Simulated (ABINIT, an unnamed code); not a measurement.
## YbP: heat capacity C_V against temperature, fitted and tested on a withheld row

System: YbP, 1 Yb and 1 P in the cell, space group Fm-3m. Cell as run: a = 3.925, b = 3.925, c = 3.925 Å, angles 60.0, 60.0, 60.0°, 2 atoms.

Method: DFT PBE, scalar-relativistic, plane waves, PseudoDojo norm-conserving, 4f in core pseudopotentials (ABINIT 10.8.3). Settings shared by all rows: cutoff 19 Ha, 8×8×8 k-mesh, nonlocal form Legendre, Gaussian occupations, smearing width 0.01 Ha, 2×2×2 q-mesh, DOS mesh 14×14×14. The base run prints -3.6 GPa, mostly the error of a finite basis; the relaxation, with a smoothed and higher cutoff, had brought the cell to rest. An error of this size shows a cutoff that is short for these files. These are harmonic frequencies at zero temperature: anharmonic shifts and linewidths and thermal expansion are left out. Spin-orbit coupling is left out, which can matter for the heavy elements here. The cutoff lies under the value recommended for these files.

Harmonic thermodynamic functions per atom, summed over the density of states scaled to three modes an atom; melting is ignored.

The table, with one value held back:

| temperature (K) | heat capacity C_V (J/mol-atom/K) |
| --- | --- |
| 0 | 0.00 |
| 50 | 6.99 |
| 100 | 14.68 |
| 200 | 21.20 |
| 300 | 23.14 |
| 400 | 23.89 |
| 500 | 24.26 |
| 600 | 24.47 |
| 700 | ? |
| 800 | 24.67 |
| 900 | 24.73 |
| 1000 | 24.77 |

**Question.** Fit the rows given and predict the heat capacity C_V at temperature = 700 K.

**Law.** At high temperature the harmonic heat capacity approaches 3R as C_V = 3R (1 − Θ²/20T² + b/T⁴), a parabola in 1/T², with Θ the second-moment Debye temperature. Only rows above 0.85 × 3R are used. In symbols, C_V = c0 + c1 w + c2 w², w = 10⁴/T², with heat capacity C_V in J/mol-atom/K.

**Fit.** Least squares on 7 rows gives c0 = 24.9454, c1 = -17.6261 and c2 = 12.3655.

| temperature (K) | w | computed | fit | computed − fit |
| --- | --- | --- | --- | --- |
| 300 | 0.11111 | 23.14 | 23.140 | 0.000 |
| 400 | 0.0625 | 23.89 | 23.892 | -0.002 |
| 500 | 0.04 | 24.26 | 24.260 | 0.000 |
| 600 | 0.027778 | 24.47 | 24.465 | 0.005 |
| 800 | 0.015625 | 24.67 | 24.673 | -0.003 |
| 900 | 0.012346 | 24.73 | 24.730 | 0.000 |
| 1000 | 0.01 | 24.77 | 24.770 | 0.000 |

The intercept, 24.95, stands against 3R = 24.94 J/(mol K). From the linear term, Θ = √(−20 × 10⁴ c1 / c0) = 376 K.

**Prediction.** At temperature = 700 K, w = 0.020408, so the law predicts 24.591 J/mol-atom/K. The computed value is 24.59 J/mol-atom/K, within one unit of its last digit of the prediction. The row lies between fitted rows, so this is an interpolation. The miss is of the size of the rounding of the printed values.

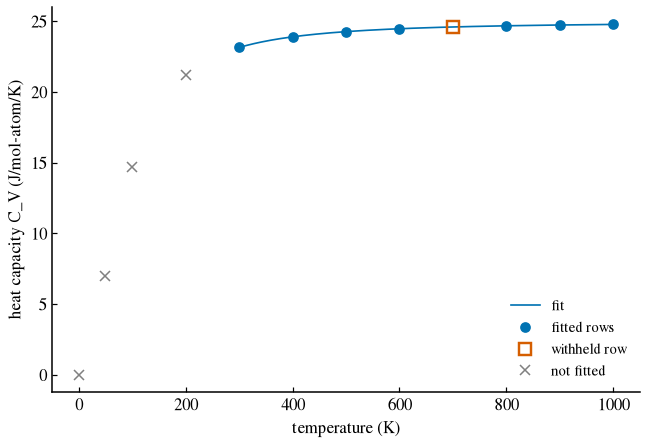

The rows, the fitted law and the withheld row.

Measured cost of this study's runs, whether or not they are used above (ABINIT, PBE, YbP, 2 atoms, k-mesh 8×8×8, cutoff 19 Ha), on shared hosts:

| run | q-mesh | hardware | wall time |
| --- | --- | --- | --- |
| single point | – | 4 MPI ranks of Arm Neoverse V2 | 6.5 s |
| phonons by linear response | 2×2×2 | 4 MPI ranks of Arm Neoverse V2 | 4.7 min |
| phonon density of states | 2×2×2 | 1 thread of Arm Neoverse V2 | 0.63 s |

Each time is that of one step. Some steps read the files of earlier runs, which need not all be listed here.

[Hosts, paths, dates, database ids (printed as entryN), source tags and the programs' standing remarks are cut or masked in the printed files.]
